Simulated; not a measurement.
# The cluster Al₂N (doublet): reading failed and doubtful runs

Aim: try 2 inputs for the cluster Al₂N (doublet) as typed, read how each ends, and find what has to change.

The runs use an electronic-structure code, Gaussian basis; the settings change from run to run.

1 further run of the same task is left out (set aside as unsound or not needed).

## (1) The relaxed structure

The structure was relaxed beforehand with PBE0-D4 in a triple-zeta def2 set.

3 atoms, charge 0, spin multiplicity 2.

Atoms are counted from 1 here; the program's logs count them from 0.

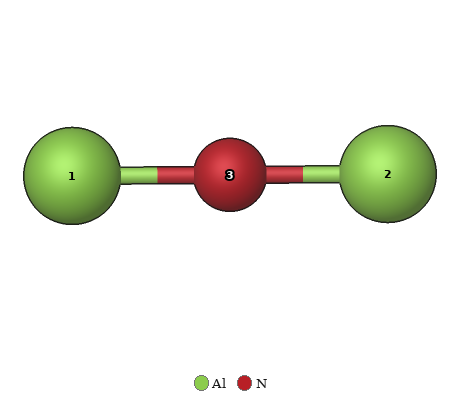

The structure; aluminium green, nitrogen red; atoms are numbered from 1 in the order of the file.

## (2) Try 1

The input, in.yaml:

```yaml
crystal:
  periodic: [false, false, false]
  atoms:
    - {symbol: Al, position_ang: [2.625482, -2.839204, 0.503277]}
    - {symbol: Al, position_ang: [-2.809856, 2.447346, 0.224690]}
    - {symbol: N, position_ang: [-0.400483, -0.057752, -0.100895]}
basis:
  gaussian: {orbitals: cc-pVDZ, fitting: {mean_field: def2-universal-jkfit}}
total_charge: -1
hamiltonian: {xc: {name: rPW86-PBE}, dispersion: d3bjatm}
scf: {omitted_lower_state_checks: [starts]}
output: {forces: true}
```

Started as:

```sh
$ dft run in.yaml --threads 4 --pin off --events-out ev --progress --plain --max-ram 3916MiB
```

Log:

```text
Functional definition: rPW86-PBE
  name "rPW86-PBE"
  cite "Murray, Lee & Langreth, J. Chem. Theory Comput. 5, 2754 (2009) doi:10.1021/ct900365q"
  cite "Perdew, Burke & Ernzerhof, Phys. Rev. Lett. 77, 3865 (1996) doi:10.1103/PhysRevLett.77.3865"
  parent pbe
  exchange = rpw86_x
  correlation = pbe_c
these checks for a lower state are left out or cut short: starts
333 factors; integrals over basis functions are off by at most 5.2e-2 eV
mean field evaluation 1: about -14627.2536 eV, gradient 1.0e2 eV
mean field evaluation 2: about -14504.9322 eV, gradient 1.9e2 eV
mean field evaluation 4: about -14644.6202 eV, gradient 1.1e2 eV
mean field evaluation 8: about -14644.6200 eV, gradient 1.1e2 eV
mean field evaluation 16: about -14693.2420 eV, gradient 3.7e-4 eV
mean field -14693.24198981 eV, -539.9666836884 hartree, gradient 1.3e-5 eV, S^2 0.000000; 0 other end points of the search recorded, 0 dependent functions left out
the calculation of the forces begins
reference -14693.24209045 eV, -539.9666873870 hartree; 17, 17 occupied and 33, 33 virtual orbitals, 333 factors
Total energy: -14693.27958579 eV, -539.9680653153 hartree
Atom 0 at     2.625482    -2.839204     0.503277 Å, force    -0.557304     0.515135    -0.103317 eV/Å
Atom 1 at    -2.809856     2.447346     0.224690 Å, force     0.974816    -1.009948    -0.121738 eV/Å
Atom 2 at    -0.400483    -0.057752    -0.100895 Å, force    -0.417512     0.494813     0.225056 eV/Å
Dipole moment:     0.068693    -0.033947     0.094807 e Å
Checks for a lower state left out: starts
```

Run time: 0.85 s. Hardware: 4 threads of Arm Neoverse V2, shared host.

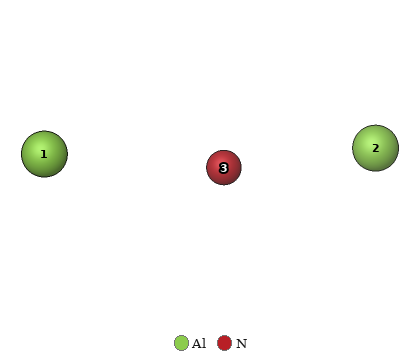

The geometry of this input.

Diagnosis: It ended without an error, which proves nothing about the input. The geometry is stretched to more than twice its size. The shortest distance is 3.49 Å (Al2–N3), against 1.71 Å in the relaxed molecule. It also asks for charge -1 and multiplicity 1, another species or state than the molecule above. Its coordinates are also moved off the relaxed structure. Its energy is no property of the relaxed molecule. Fix: use the relaxed coordinates, and set charge and spin to those of the species named.

## (3) Try 2

The input, in.yaml:

```yaml
crystal:
  periodic: [false, false, false]
  atoms:
    - {symbol: Al, position_ang: [1.157215, -1.263612, 0.045817]}
    - {symbol: Al, position_ang: [-1.156924, 1.263837, -0.046895]}
    - {symbol: N, position_ang: [-0.000292, -0.000226, 0.001079]}
basis:
  gaussian: {orbitals: cc-pVDZ}
magnetization: {spin_polarized: true, initial_magnetization: 1}
hamiltonian: {xc: {name: HF}}
correlation: {method: mp2, frozen_orbitals: {Al: 0}}
scf: {lower_state_search: full}
output: {forces: true}
```

Launched as before.

Log:

```text
Functional definition: HF
  name "HF"
  cite "Fock, Z. Phys. 61, 126 (1930) doi:10.1007/BF01340294"
  parent pbe
  exchange = exact_x
  correlation = 0
Error: "frozen_orbitals" has no count for N
```

It took 0.05 s on 4 threads of Arm Neoverse V2, shared host.

**Diagnosis.** Refused before any calculation. Frozen orbitals are typed for one element alone, and the program wants a count for each. Cure: leave frozen_orbitals out, or give every element a count that its core really has.

## (4) Summary

```csv
try,level,ended,cause,time
1,rPW86-PBE/cc-pVDZ,converged,the geometry is stretched to more than twice its size,0.85 s
2,MP2/cc-pVDZ,refused,"frozen orbitals are typed for one element alone, and the program wants a count for each",0.05 s
```

**Reading.** 1 converged, 1 refused. A refusal costs next to no computing time. The dangerous case is the input that converges on a wrong geometry, charge, spin, basis or grid: often only a look at the input shows it.
